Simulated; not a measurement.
**MnAlGe: one candidate structure**

Where does MnAlGe go from the start given, structure reported for this formula (P4/nmm, No. 129)?

Computed with an electronic-structure code (DFT r2SCAN, scalar-relativistic, plane waves, PAW, unless a step's input says otherwise).

## (1) The structure to begin with

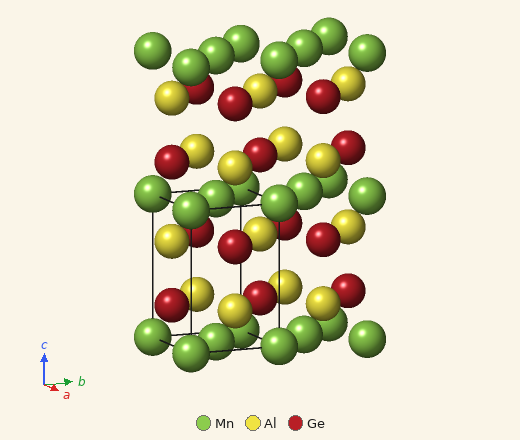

Start, viewed slightly off an axis; manganese green, aluminium yellow, germanium red. 1×2×2 cells are drawn. Atoms on the faces are drawn again on the opposite ones.

Coordinates:

```cif
data_structure
_symmetry_space_group_name_H-M 'P4/nmm:1'
_symmetry_Int_Tables_number 129
_cell_length_a 3.9140
_cell_length_b 3.9140
_cell_length_c 5.9330
_cell_angle_alpha 90.000
_cell_angle_beta 90.000
_cell_angle_gamma 90.000
_cell_volume 90.89
loop_
_atom_site_label
_atom_site_type_symbol
_atom_site_symmetry_multiplicity
_atom_site_Wyckoff_symbol
_atom_site_fract_x
_atom_site_fract_y
_atom_site_fract_z
_atom_site_occupancy
Mn1 Mn 2 a 0.00000 0.00000 0.00000 1
Al1 Al 2 c 0.50000 0.00000 0.72700 1
Ge1 Ge 2 c 0.50000 0.00000 0.28000 1
```

## (2) A first look at the start

The input, input.yaml:

```yaml
crystal:
  lattice:
    - [3.914, 0.0, 0.0]
    - [0.0, 3.914, 0.0]
    - [0.0, 0.0, 5.933]
  atoms:
    - { symbol: Mn, position: [0.0, 0.0, 0.0], spin: 4.0 }
    - { symbol: Mn, position: [0.5, 0.5, 0.0], spin: 4.0 }
    - { symbol: Al, position: [0.5, 0.0, 0.727] }
    - { symbol: Al, position: [0.0, 0.5, 0.273] }
    - { symbol: Ge, position: [0.5, 0.0, 0.28] }
    - { symbol: Ge, position: [0.0, 0.5, 0.72] }
basis:
  ecutwfc: 500
kpoints:
  mp_grid: { grid: [6, 6, 4] }
hamiltonian:
  xc: r2scan
scf:
  occupations: { method: gaussian, width: 0.1 }
  lower_state_search: "off"
output:
  forces: true
  stress: true
  eigenvalues: true
  populations: true
magnetization:
  spin_polarized: true
```

Launch:

```sh
dft run input.yaml --threads 1 --pin off --max-ram 2560MiB --backend cpu --events-out ev --progress --plain --runs-dir out
```

Standard output, cut to the lines that bear on the results:

```text
Warning: RAYON_NUM_THREADS=1 ignored (pool sized by the plan → 1); use --threads N
[...]
Pseudopotentials: kind: paw
Pseudopotential: Mn, paw, valence charge 15, recommended cutoff 500 eV (meta_gga), Mn.paw
Pseudopotential: Al, paw, valence charge 3, recommended cutoff 500 eV (meta_gga), Al.paw
Pseudopotential: Ge, paw, valence charge 14, recommended cutoff 500 eV (meta_gga), Ge.paw
Functional definition: r2SCAN
[...]
Crystal: 6 atoms, lattice volume = 90.890 Å³
Basis set: ecut = 500 eV, 2285 PW (Γ), exchange–correlation on 120×120×180 points (64 copies of the dense FFT grid, shifted against one another)
Bands: 44, of which v1, the nominal top of the filled ones, is band 32 counted from 1 (31 counted from 0)
Symmetry: 16 space group operations
Space group: P4/nmm (ITA 129), of the structure as read, at distance tolerance 4.5e-5 Å
Magnetic group: BNS 129.411 (UNI 1071), of the structure as read, at distance tolerance 4.5e-5 Å
k-points: 30 of 144
[...]
Starting moments: Σ|m| = 8 μB on 2 of 6 sites
[...]
SCF iter   1: F=-17488.174305 eV  HF=-17496.011572 eV  |F-HF|=7.84e0  |Δ(HF+E_count)|=         —  Δρ=6.01e-2 (↑1.94e-2 ↓6.01e-2)  dr2=9.95e0  dr2_τ=7.24e-2  dr2_m=8.22e-1  M=5.814 μB ∫|m|=6.618 μB  β_m=0.30  ethr=3.10e-3  ⟨swp⟩=6.7  Hψ=10537  notcnv=0  defer=2
[...]
spin=Collinear: Kerker preconditioning applied to the charge; magnetization (m = ρ↑ − ρ↓) channel mixes plain (no charge-response kernel on spin).
[...]
SCF converged after 18 iterations
Magnetization: 4.4679 μB (34.2340 up, 29.7660 down)
Absolute magnetization: 5.6460 μB (∫|ρ↑−ρ↓|, with the PAW one-centre terms)
Spin contamination: 0.3364 ħ² per cell (⟨S²⟩ above its minimum at these occupations)
Per-site moments (μB) at R_I (Å): [(2.4404600684041595, 1.0478885392523871), (2.4404600684041595, 1.0478885392523871), (-0.0672735964743721, 1.0478885392523871), (-0.0672735964743722, 1.0478885392523871), (-0.09812913601182677, 1.0588937941495833), (-0.09812913601182682, 1.0588937941495833)]
Free energy (F): -17495.564753 eV
[...]
E sigma→0 (E₀):  -17495.558624 eV
Entropy (-TS):   -0.012259 eV (-2.043 meV/atom)
Fermi energy:    12.361809 eV
[...]
--- Forces (eV/Å), atoms counted from 1 ---
  atom   1  Mn     0.00000000     0.00000000    -0.00000000
  atom   2  Mn     0.00000000     0.00000000    -0.00000000
  atom   3  Al     0.00000000     0.00000000    -1.37297537
  atom   4  Al     0.00000000     0.00000000     1.37297537
  atom   5  Ge     0.00000000     0.00000000     0.66589520
  atom   6  Ge     0.00000000     0.00000000    -0.66589520
[...]
--- Stress (GPa, compression-positive) ---
       -0.730092       0.000000       0.000000
        0.000000      -0.730092       0.000000
        0.000000       0.000000      -1.041255
  P = ⅓ Tr σ = -0.8338 GPa (-8.338 kbar)
--- Band table (eV; the first three rows and the last of 60) ---
[...]
--- Löwdin populations: 6 sites ---
  site symbol       q [e]    m [muB]
     0     Mn     14.4908     2.5780
     1     Mn     14.4908     2.5780
     2     Al      2.9833    -0.1522
     3     Al      2.9833    -0.1522
     4     Ge     14.3307    -0.1838
     5     Ge     14.3307    -0.1838
  spilling = 0.006100 (of n_electrons = 64.000000)
```

Wall time 56 s (1 thread of Arm Neoverse V2, shared host); peak memory 0.66 GiB.

By site:

```csv
atom,moment in the atom's sphere (μB),Löwdin electrons
Mn1,2.44,14.49
Mn2,2.44,14.49
Al3,-0.07,2.98
Al4,-0.07,2.98
Ge5,-0.10,14.33
Ge6,-0.10,14.33
```

The Löwdin counts miss 0.39 of the 64 electrons, which the atomic orbitals do not span, so they are no charges.

From the probe: pressure -0.8 GPa, largest force 1.37 eV/Å, gap on this mesh none (metal). Stress or forces are large, so a loose relaxation on a coarse mesh comes first.

(Continued in part 2 of 2.)
